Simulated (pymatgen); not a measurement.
# PbCN₂ with part of its Pb replaced by Ge

PbCN₂ (space group Pnma, No. 62); a = 5.544 Å, b = 3.861 Å and c = 12.014 Å (computed by DFT). Kinematic patterns for Co Kα₁ radiation (1.7890 Å), with 10 %, 40 % and 50 % of the Pb atoms replaced at random by Ge. Each pattern is scaled to its strongest line.

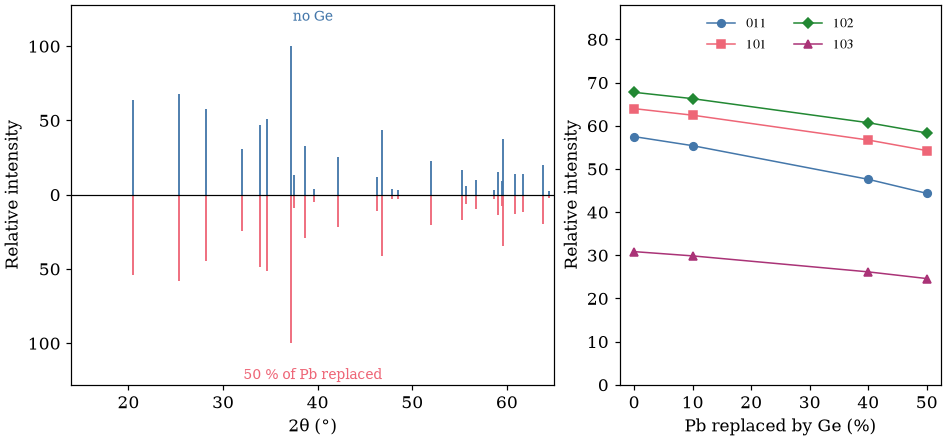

(011) at 28.16° changes most, from 57 % of the strongest line to 44 %. Ge has 32 electrons, Pb 82, so the site scatters X-rays less strongly, and lines in which it adds to or cancels the other atoms grow or fade. The cell was kept fixed, so the lines stay where they are; in a real solid solution the lattice constants would change too and shift them. The structure is taken as given: this run doesn't tell whether it is the form that the compound takes at room conditions.

What the underlying runs cost (pymatgen, X-ray powder pattern, PbCN2): 4 runs, 2.9 to 6.2 s each, on 1 thread of Arm Neoverse N1, shared host.
